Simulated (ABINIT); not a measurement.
# Completion of the band sum in GW: MgO (Fm-3m), part 2 of 2

Can a closure trick stand in for empty bands in GW on MgO (Fm-3m)?

ABINIT 10.8.3.22 (patched build); PBE and many-body steps on it, plane waves. Known limits of the many-body steps: not at the basis limit; coarse k mesh.

So far. Step 3 (Screening, 4×4×4 mesh, 33 bands, screening to 152.4 eV): Local fields lower ε∞ by 6 %. On a Γ-centred mesh this coarse the value itself is usually too large, while a short band sum pulls it down. Step 4 (33 bands): The gap on the mesh goes from 4.89 eV to 7.01 eV, a correction of +2.11 eV.

### 6. 16 bands

This step: G0W0 on PBE, plane waves, norm-conserving pseudopotentials.

run.abi

```
acell 3*1.0 Angstrom
rprim 
  -0.000000000000 2.097001392700 2.097001392700
  2.097001392700 0.000000000000 2.097001392700
  2.097001392700 2.097001392700 0.000000000000
ntypat 2
znucl 12 8
natom 2
typat 1 2
xred 
  0.000000000000 0.000000000000 0.000000000000
  0.500000000000 0.500000000000 0.500000000000
pp_dirpath "pseudos"
pseudos "Mg.upf, O.upf"
ecut 38
ngkpt 4 4 4
nshiftk 1
shiftk 0 0 0
kptopt 1
chksymbreak 0
istwfk *1
occopt 1
irdwfk 1
optdriver 4
nband 16
gwcalctyp 0
ecutsigx 38
symsigma 1
nkptgw 1
kptgw 
  0.0000000000 0.0000000000 0.0000000000
bdgw 
  6 12
ecuteps 5.6
irdscr 1
ppmodel 1
indata_prefix "in"
outdata_prefix "out"
tmpdata_prefix "tmp"
```

Run with:

```bash
$ abinit run.abi > log
```

Numbers of over 12 decimals in the logs are rounded to 6 here.

The log of the run:

```text
.Version 10.8.3.22 of ABINIT. v10.8.2 released Aug 2026.

 Symmetries : space group Fm -3 m (#225); Bravais cF (face-center cubic)
[... echo of the input left out ...]
== DATASET  1 ==================================================================
-   mpi_nproc: 1, omp_nthreads: -1 (-1 if OMP is not activated)

--- !DatasetInfo
iteration_state: {dtset: 1, }
dimensions: {natom: 2, nkpt: 8, mband: 16, nsppol: 1, nspinor: 1, nspden: 1, mpw: 1411, }
cutoff_energies: {ecut:  38.0, pawecutdg:  -1.0, }
electrons: {nelect:   1.60000000E+01, charge:   0.00000000E+00, occopt:   1.00000000E+00, tsmear:   1.00000000E-02, }

 SIGMA: Calculation of the GW corrections

 Based on a program developped by R.W. Godby, V. Olevano, G. Onida, and L. Reining.
 Incorporated in ABINIT by V. Olevano, G.-M. Rignanese, and M. Torrent.
.Using double precision arithmetic ; gwpc =  8

[... cell and pseudopotentials left out ...]
--------------------------------------------------------------------------------

 ==== K-mesh for the wavefunctions ====
 Number of points in the irreducible wedge :     8
[... list of points left out ...]
 Together with 48 symmetry operations and time-reversal symmetry
 yields    64 points in the full Brillouin Zone.

 ==== Q-mesh for screening function ====
 Number of points in the irreducible wedge :     8
[... list of points left out ...]
 Together with 48 symmetry operations and time-reversal symmetry
 yields    64 points in the full Brillouin Zone.

 vcoul_init : cutoff-mode = AUXILIARY_FUNCTION
 q-points for optical limit:   1
     1)      0.000010    0.000020    0.000030
 setmesh: FFT mesh size selected  =    32x   32x   32
          total number of points  =        32768

 Number of electrons calculated from density =   16.0000; Expected =   16.0000
[...]
number of q-points in BZ                           64
 number of frequencies for dSigma/dE                 9
 frequency step for dSigma/dE [eV]                0.25
 number of omega for Sigma on real axis              0
 max omega for Sigma on real axis  [eV]           0.00
 zcut for avoiding poles [eV]                     0.10

 EPSILON^-1 parameters (SCR file):
 dimension of the eps^-1 matrix on file             65
 dimension of the eps^-1 matrix used                65
 number of plane-waves for wavefunctions          1411
 number of bands                                    16
 number of q-points in IBZ                           8
 number of frequencies                               2
 number of real frequencies                          1
 number of imag frequencies                          1

 matrix elements of self-energy operator (all in [eV])

 Perturbative Calculation

--- !SelfEnergy_ee
iteration_state: {dtset: 1, }
kpoint     : [   0.000,    0.000,    0.000, ]
spin       : 1
KS_gap     :    4.895
QP_gap     :    7.174
Delta_QP_KS:    2.279
data: !SigmaeeData |
     Band     E0 <VxcDFT>   SigX SigC(E0)      Z dSigC/dE  Sig(E)    E-E0       E
        6   4.841 -20.158 -25.612   4.784   0.806  -0.241 -20.698  -0.540   4.301
        7   4.841 -20.158 -25.612   4.784   0.806  -0.241 -20.698  -0.540   4.301
        8   4.841 -20.158 -25.612   4.784   0.806  -0.241 -20.698  -0.540   4.301
        9   9.736 -13.556  -8.781  -2.743   0.855  -0.169 -11.818   1.739  11.474
       10  20.877  -9.636  -3.703  -3.267   0.868  -0.152  -7.322   2.315  23.191
       11  20.877  -9.636  -3.703  -3.267   0.868  -0.152  -7.322   2.315  23.191
       12  20.877  -9.636  -3.703  -3.267   0.868  -0.152  -7.322   2.315  23.191

== END DATASET(S) ==============================================================
================================================================================

 -outvars: echo values of variables after computation  --------
           etotal      0.0000000000E+00
            nband          16
             nkpt           8
          spgroup         225
 [... the other variables as echoed above ...]

 Calculation completed.
```

Run time: 1.9 s. Hardware: 1 MPI rank of Intel Xeon Platinum 8375C at 2.90GHz (Ice Lake), shared host; peak memory 0.11 GiB.

Numbers from this step:

| Quantity | Value |
| --- | --- |
| G0W0 gap on the points computed | 7.173 eV |
| starting gap on the mesh | 4.895 eV |
| k of the valence top | 0, 0, 0 |
| k of the conduction bottom | 0, 0, 0 |
| Z at the valence top | 0.806 |
| Z at the conduction bottom | 0.855 |
| least direct G0W0 gap on the computed points | 7.173 eV |

Against G0W0 in ABINIT (4×4×4 mesh, 33 bands, screening to 152.4 eV, Godby-Needs plasmon pole), the gap moves by +0.165 eV.

### 7. Screening, 4×4×4 mesh, 16 bands, screening to 152.4 eV

This step: RPA screening on PBE, plane waves, norm-conserving pseudopotentials.

Edit run.abi of step 6 so:

```diff
@@ -23,15 +23,10 @@
 irdwfk 1
-optdriver 4
+optdriver 3
 nband 16
-gwcalctyp 0
-ecutsigx 38
-symsigma 1
-nkptgw 1
-kptgw 
-  0.0000000000 0.0000000000 0.0000000000
-bdgw 
-  6 12
 ecuteps 5.6
-irdscr 1
-ppmodel 1
+inclvkb 2
+awtr 1
+symchi 1
+gwcomp 1
+gwencomp 3
 indata_prefix "in"
```

Run with:

```bash
$ abinit run.abi > log
```

The log of the run:

```text
.Version 10.8.3.22 of ABINIT. v10.8.2 released Aug 2026.

 Symmetries : space group Fm -3 m (#225); Bravais cF (face-center cubic)
[... echo of the input left out ...]
== DATASET  1 ==================================================================
-   mpi_nproc: 1, omp_nthreads: -1 (-1 if OMP is not activated)

--- !DatasetInfo
iteration_state: {dtset: 1, }
dimensions: {natom: 2, nkpt: 8, mband: 16, nsppol: 1, nspinor: 1, nspden: 1, mpw: 1411, }
cutoff_energies: {ecut:  38.0, pawecutdg:  -1.0, }
[...]
--------------------------------------------------------------------------------
[... chi0 elements left out ...]
 For q-point:  0.000010 0.000020 0.000030
  dielectric constant =   3.1412
  dielectric constant without local fields =   3.3008

  Average fulfillment of the sum rule on Im[epsilon] for q-point    1 :    126.53  [%]
[... wings left out ...]
  q-point number  2        q = ( 0.250000, 0.000000, 0.000000) [r.l.u.]
--------------------------------------------------------------------------------
[... chi0 elements left out ...]
  Average fulfillment of the sum rule on Im[epsilon] for q-point    2 :    134.15  [%]

 [... 6 further q-points ...]
```

Wall time 7.1 s (1 MPI rank); peak memory 0.11 GiB.

Numbers from this step:

```
ε∞ with local fields, on this mesh, along the program's q direction : 3.141
the same without local fields                                       : 3.301
plasma frequency                                                    : 34.59 eV
plane waves in the screening matrix                                 : 65
```

### 8. 16 bands, completed

This step: G0W0 on PBE, plane waves, norm-conserving pseudopotentials.

Edit run.abi of step 7 so:

```diff
@@ -23,8 +23,15 @@
 irdwfk 1
-optdriver 3
+optdriver 4
 nband 16
+gwcalctyp 0
+ecutsigx 38
+symsigma 1
+nkptgw 1
+kptgw 
+  0.0000000000 0.0000000000 0.0000000000
+bdgw 
+  6 12
 ecuteps 5.6
-inclvkb 2
-awtr 1
-symchi 1
+irdscr 1
+ppmodel 1
 gwcomp 1
```

Run with:

```bash
$ abinit run.abi > log
```

The log of the run:

```text
.Version 10.8.3.22 of ABINIT. v10.8.2 released Aug 2026.

 Symmetries : space group Fm -3 m (#225); Bravais cF (face-center cubic)
[... echo of the input left out ...]
== DATASET  1 ==================================================================
-   mpi_nproc: 1, omp_nthreads: -1 (-1 if OMP is not activated)

--- !DatasetInfo
iteration_state: {dtset: 1, }
dimensions: {natom: 2, nkpt: 8, mband: 16, nsppol: 1, nspinor: 1, nspden: 1, mpw: 1411, }
cutoff_energies: {ecut:  38.0, pawecutdg:  -1.0, }
[...]
10  20.877  -9.636  -3.703  -4.036   0.875  -0.142  -7.975   1.661  22.538
       11  20.877  -9.636  -3.703  -4.036   0.875  -0.142  -7.975   1.661  22.538
       12  20.877  -9.636  -3.703  -4.036   0.875  -0.142  -7.975   1.661  22.538

== END DATASET(S) ==============================================================
================================================================================

 -outvars: echo values of variables after computation  --------
           etotal      0.0000000000E+00
            nband          16
             nkpt           8
          spgroup         225
 [... the other variables as echoed above ...]

 Calculation completed.
```

Wall time 2 s (1 MPI rank); peak memory 0.11 GiB.

Numbers from this step:

* G0W0 gap on the points computed: 7.164 eV
* starting gap on the mesh: 4.895 eV
* k of the valence top: 0, 0, 0
* k of the conduction bottom: 0, 0, 0
* least direct G0W0 gap on the computed points: 7.164 eV

Against G0W0 in ABINIT (4×4×4 mesh, 33 bands, screening to 152.4 eV, Godby-Needs plasmon pole), the gap moves by +0.156 eV.

### 9. Screening, 4×4×4 mesh, 17 bands, screening to 152.4 eV

This step: RPA screening on PBE, plane waves, norm-conserving pseudopotentials.

Edit run.abi of step 8 so:

```diff
@@ -23,17 +23,8 @@
 irdwfk 1
-optdriver 4
-nband 16
-gwcalctyp 0
-ecutsigx 38
-symsigma 1
-nkptgw 1
-kptgw 
-  0.0000000000 0.0000000000 0.0000000000
-bdgw 
-  6 12
+optdriver 3
+nband 17
 ecuteps 5.6
-irdscr 1
-ppmodel 1
-gwcomp 1
-gwencomp 3
+inclvkb 2
+awtr 1
+symchi 1
 indata_prefix "in"
```

Run with:

```bash
$ abinit run.abi > log
```

The log of the run:

```text
.Version 10.8.3.22 of ABINIT. v10.8.2 released Aug 2026.

 Symmetries : space group Fm -3 m (#225); Bravais cF (face-center cubic)
[... echo of the input left out ...]
== DATASET  1 ==================================================================
-   mpi_nproc: 1, omp_nthreads: -1 (-1 if OMP is not activated)

--- !DatasetInfo
iteration_state: {dtset: 1, }
dimensions: {natom: 2, nkpt: 8, mband: 17, nsppol: 1, nspinor: 1, nspden: 1, mpw: 1411, }
cutoff_energies: {ecut:  38.0, pawecutdg:  -1.0, }
[...]
--------------------------------------------------------------------------------
[... chi0 elements left out ...]
 For q-point:  0.000010 0.000020 0.000030
  dielectric constant =   3.1455
  dielectric constant without local fields =   3.3211

  Average fulfillment of the sum rule on Im[epsilon] for q-point    1 :     13.03  [%]
[... wings left out ...]
  q-point number  2        q = ( 0.250000, 0.000000, 0.000000) [r.l.u.]
--------------------------------------------------------------------------------
[... chi0 elements left out ...]
  Average fulfillment of the sum rule on Im[epsilon] for q-point    2 :     33.39  [%]

 [... 6 further q-points ...]
```

Run time: 3.3 s. Hardware: 1 MPI rank; peak memory 0.1 GiB.

This step gave:

```yaml
eps_infinity_with_local_fields_on_this_mesh_along_the_program_s_q_direction: 3.146
the_same_without_local_fields: 3.321
plasma_frequency: 34.59 eV
plane_waves_in_the_screening_matrix: 65
```

### 10. 17 bands

This step: G0W0 on PBE, plane waves, norm-conserving pseudopotentials.

Edit run.abi of step 9 so:

```diff
@@ -23,8 +23,15 @@
 irdwfk 1
-optdriver 3
+optdriver 4
 nband 17
+gwcalctyp 0
+ecutsigx 38
+symsigma 1
+nkptgw 1
+kptgw 
+  0.0000000000 0.0000000000 0.0000000000
+bdgw 
+  6 12
 ecuteps 5.6
-inclvkb 2
-awtr 1
-symchi 1
+irdscr 1
+ppmodel 1
 indata_prefix "in"
```

Run with:

```bash
$ abinit run.abi > log
```

The log of the run:

```text
.Version 10.8.3.22 of ABINIT. v10.8.2 released Aug 2026.

 Symmetries : space group Fm -3 m (#225); Bravais cF (face-center cubic)
[... echo of the input left out ...]
== DATASET  1 ==================================================================
-   mpi_nproc: 1, omp_nthreads: -1 (-1 if OMP is not activated)

--- !DatasetInfo
iteration_state: {dtset: 1, }
dimensions: {natom: 2, nkpt: 8, mband: 17, nsppol: 1, nspinor: 1, nspden: 1, mpw: 1411, }
cutoff_energies: {ecut:  38.0, pawecutdg:  -1.0, }
[...]
10  20.877  -9.636  -3.703  -3.338   0.869  -0.150  -7.380   2.257  23.134
       11  20.877  -9.636  -3.703  -3.338   0.869  -0.150  -7.380   2.257  23.134
       12  20.877  -9.636  -3.703  -3.338   0.869  -0.150  -7.380   2.257  23.134

== END DATASET(S) ==============================================================
================================================================================

 -outvars: echo values of variables after computation  --------
           etotal      0.0000000000E+00
            nband          17
             nkpt           8
          spgroup         225
 [... the other variables as echoed above ...]

 Calculation completed.
```

It took 1.9 s on 1 MPI rank; peak memory 0.11 GiB.

Numbers from this step:

```yaml
g0w0_gap_on_the_points_computed: 7.155 eV
starting_gap_on_the_mesh: 4.895 eV
k_of_the_valence_top: 0, 0, 0
k_of_the_conduction_bottom: 0, 0, 0
least_direct_g0w0_gap_on_the_computed_points: 7.155 eV
```

Against G0W0 in ABINIT (4×4×4 mesh, 33 bands, screening to 152.4 eV, Godby-Needs plasmon pole), the gap moves by +0.147 eV.

### 11. Screening, 4×4×4 mesh, 17 bands, screening to 152.4 eV

This step: RPA screening on PBE, plane waves, norm-conserving pseudopotentials.

Edit run.abi of step 10 so:

```diff
@@ -23,15 +23,10 @@
 irdwfk 1
-optdriver 4
+optdriver 3
 nband 17
-gwcalctyp 0
-ecutsigx 38
-symsigma 1
-nkptgw 1
-kptgw 
-  0.0000000000 0.0000000000 0.0000000000
-bdgw 
-  6 12
 ecuteps 5.6
-irdscr 1
-ppmodel 1
+inclvkb 2
+awtr 1
+symchi 1
+gwcomp 1
+gwencomp 3
 indata_prefix "in"
```

Run with:

```bash
$ abinit run.abi > log
```

The log of the run:

```text
.Version 10.8.3.22 of ABINIT. v10.8.2 released Aug 2026.

 Symmetries : space group Fm -3 m (#225); Bravais cF (face-center cubic)
[... echo of the input left out ...]
== DATASET  1 ==================================================================
-   mpi_nproc: 1, omp_nthreads: -1 (-1 if OMP is not activated)

--- !DatasetInfo
iteration_state: {dtset: 1, }
dimensions: {natom: 2, nkpt: 8, mband: 17, nsppol: 1, nspinor: 1, nspden: 1, mpw: 1411, }
cutoff_energies: {ecut:  38.0, pawecutdg:  -1.0, }
[...]
--------------------------------------------------------------------------------
[... chi0 elements left out ...]
 For q-point:  0.000010 0.000020 0.000030
  dielectric constant =   3.1539
  dielectric constant without local fields =   3.3211

  Average fulfillment of the sum rule on Im[epsilon] for q-point    1 :    124.30  [%]
[... wings left out ...]
  q-point number  2        q = ( 0.250000, 0.000000, 0.000000) [r.l.u.]
--------------------------------------------------------------------------------
[... chi0 elements left out ...]
  Average fulfillment of the sum rule on Im[epsilon] for q-point    2 :    129.61  [%]

 [... 6 further q-points ...]
```

Wall time 7.5 s (1 MPI rank); peak memory 0.11 GiB.

This step gave:

```
ε∞ with local fields, on this mesh, along the program's q direction : 3.154
the same without local fields                                       : 3.321
plasma frequency                                                    : 34.59 eV
plane waves in the screening matrix                                 : 65
```

### 12. 17 bands, completed

This step: G0W0 on PBE, plane waves, norm-conserving pseudopotentials.

Edit run.abi of step 11 so:

```diff
@@ -23,8 +23,15 @@
 irdwfk 1
-optdriver 3
+optdriver 4
 nband 17
+gwcalctyp 0
+ecutsigx 38
+symsigma 1
+nkptgw 1
+kptgw 
+  0.0000000000 0.0000000000 0.0000000000
+bdgw 
+  6 12
 ecuteps 5.6
-inclvkb 2
-awtr 1
-symchi 1
+irdscr 1
+ppmodel 1
 gwcomp 1
```

Run with:

```bash
$ abinit run.abi > log
```

The log of the run:

```text
.Version 10.8.3.22 of ABINIT. v10.8.2 released Aug 2026.

 Symmetries : space group Fm -3 m (#225); Bravais cF (face-center cubic)
[... echo of the input left out ...]
== DATASET  1 ==================================================================
-   mpi_nproc: 1, omp_nthreads: -1 (-1 if OMP is not activated)

--- !DatasetInfo
iteration_state: {dtset: 1, }
dimensions: {natom: 2, nkpt: 8, mband: 17, nsppol: 1, nspinor: 1, nspden: 1, mpw: 1411, }
cutoff_energies: {ecut:  38.0, pawecutdg:  -1.0, }
[...]
10  20.877  -9.636  -3.703  -4.090   0.869  -0.150  -8.034   1.603  22.480
       11  20.877  -9.636  -3.703  -4.090   0.869  -0.150  -8.034   1.603  22.480
       12  20.877  -9.636  -3.703  -4.090   0.869  -0.150  -8.034   1.603  22.480

== END DATASET(S) ==============================================================
================================================================================

 -outvars: echo values of variables after computation  --------
           etotal      0.0000000000E+00
            nband          17
             nkpt           8
          spgroup         225
 [... the other variables as echoed above ...]

 Calculation completed.
```

Elapsed: 2 s, on 1 MPI rank; peak memory 0.11 GiB.

This step gave:

| Property | Result |
| --- | --- |
| G0W0 gap on the points computed | 7.154 eV |
| starting gap on the mesh | 4.895 eV |
| k of the valence top | 0, 0, 0 |
| k of the conduction bottom | 0, 0, 0 |
| least direct G0W0 gap on the computed points | 7.154 eV |

Against G0W0 in ABINIT (4×4×4 mesh, 33 bands, screening to 152.4 eV, Godby-Needs plasmon pole), the gap moves by +0.146 eV.

### 13. Side by side

Times are wall times on 1 MPI rank of Intel Xeon Platinum 8375C at 2.90GHz (Ice Lake), shared host, good to a factor of about two. A run's time includes the screening step that it read.

```
                run   mesh  bands  screening cutoff (eV)  DFT gap (eV)  gap on the mesh (eV)  direct (eV)  ε∞ used   time
           33 bands  4×4×4     33                  152.4         4.895                 7.008        7.008     3.19  8.6 s
           16 bands  4×4×4     16                  152.4         4.895                 7.173        7.173     3.13  4.9 s
16 bands, completed  4×4×4     16                  152.4         4.895                 7.164        7.164     3.14  9.2 s
           17 bands  4×4×4     17                  152.4         4.895                 7.155        7.155     3.15  5.2 s
17 bands, completed  4×4×4     17                  152.4         4.895                 7.154        7.154     3.15  9.5 s
```

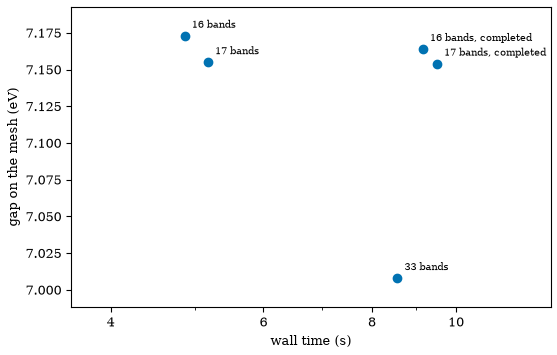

Result against wall time.

### 14. Outcome

```
33 bands            : 7.008 eV
16 bands            : 7.173 eV
16 bands, completed : 7.164 eV
17 bands            : 7.155 eV
17 bands, completed : 7.154 eV
```

16 bands: +0.165 eV against 33 bands. 16 bands, completed: +0.156 eV against 33 bands. 17 bands: +0.147 eV against 33 bands. 17 bands, completed: +0.146 eV against 33 bands. The row with most bands is itself short of the limit, so it is no exact reference, and agreement of a truncated run with it can be a cancellation between the edges. In the G0W0 runs levels were corrected at 1 k point alone, so a gap called «on the mesh» is the least over those, and an edge elsewhere would be missed. The 4×4×4 mesh is coarse for this cell, which bears on the long-range parts of exchange and screening.

[Paths, hosts, dates, memory and timing lines, banners, echoed tables and standing remarks are left out of the program output.]

[Logs are printed without paths, hosts, clocks, repeated set-up lines and the standing remarks that a program may print on its own settings, such as how far it seeks lower states.]

[Runs of the session that timed out or met a known fault of the program may be left out.]

[Hosts, paths, dates, database ids (printed as entryN), source tags and the programs' standing remarks are cut or masked in the printed files.]

[G0W0 gaps are taken among the corrected bands and points alone; a level outside them can change the order at an edge.]

[Where the unnamed code stands beside ABINIT at settings called matched, ABINIT's density can come from a denser mesh and the files from another edition; pairs whose starting gaps differed by over 0.03 eV were left out, so agreement reads better than it is.]
